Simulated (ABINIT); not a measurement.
System: SnSe (space group Fm-3m).

Method: plane-wave DFT, no spin polarisation; energies at scaled volumes of the given cell, shape and fractions fixed, counted from the fit's minimum, third-order Birch-Murnaghan fit (ABINIT 10.8.3). All runs: no spin polarisation.

- k mesh: 8×8×8
- occupations: Fermi–Dirac
- smearing width: 0.05 eV

Settings that differ: PBEsol: wave cutoff 408 eV, potentials JTH-PAW-PBE-v2.0-sp; RPBE: wave cutoff 408 eV, potentials JTH-PAW-PBE-v2.0; WC: wave cutoff 408 eV, potentials JTH-PAW-PBE-v2.0; PW91: wave cutoff 599 eV, potentials JTH-PAW-PBE-v2.0; BLYP + D2: wave cutoff 599 eV, potentials JTH-PAW-PBE-v2.0.

What does the calculation give for the energy against volume, with one curve for each functional? The cases: PBEsol; RPBE; WC; PW91; BLYP + D2.

The fitted equilibrium volumes, smallest first, are PBEsol 26.214, WC 26.329, BLYP + D2 27.461, PW91 27.701, RPBE 28.748 Å³/atom. The fitted bulk moduli, smallest first, are BLYP + D2 42.7, RPBE 43.9, PW91 48.3, WC 55.6, PBEsol 57.3 GPa.

PBEsol:
```
volume (Å³/atom)  energy (meV/atom)
           25.63               2.39
           26.18               0.00
           26.73               1.73
           27.27               7.10
           27.82              15.74
           28.36              27.30
           28.91              41.50
```

RPBE:
```
volume (Å³/atom)  energy (meV/atom)
           25.63              56.04
           26.18              36.76
           26.73              22.07
           27.27              11.38
           27.82               4.40
           28.36               0.68
           28.91               0.14
```

WC:
```
volume (Å³/atom)  energy (meV/atom)
           25.63               3.33
           26.18               0.13
           26.73               1.02
           27.27               5.52
           27.82              13.31
           28.36              24.02
           28.91              37.49
```

PW91:
```
volume (Å³/atom)  energy (meV/atom)
           25.63              27.23
           26.18              14.12
           26.73               5.51
           27.27               1.15
           27.82               0.06
           28.36               2.20
           28.91               7.29
```

BLYP + D2:
```
volume (Å³/atom)  energy (meV/atom)
           25.63              19.13
           26.18               8.92
           26.73               2.75
           27.27               0.29
           27.82               0.58
           28.36               3.58
           28.91               9.00
```

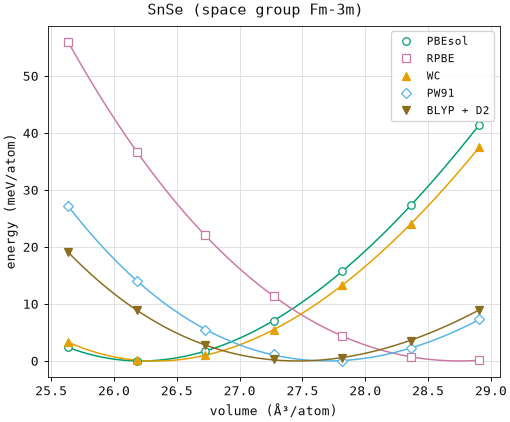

Limits of the calculation: pressures at fixed basis lie under the slope of the energies; the cutoff is too low for a sound stress, which is left out (PBEsol, RPBE, WC).

Wall-clock times with 2 atoms in the input: WC equation of state, 82 s; PBEsol equation of state, 83 s; RPBE equation of state, 89 s; BLYP+D2 equation of state, 2.1 min; PW91 equation of state, 2.3 min. They ran on one thread of Arm Neoverse V1 or Arm Neoverse V2. Launch command: `abinit run.abi > log 2>&1`. This isn't a like-for-like benchmark. The hosts were shared with other jobs, which can slow a run.
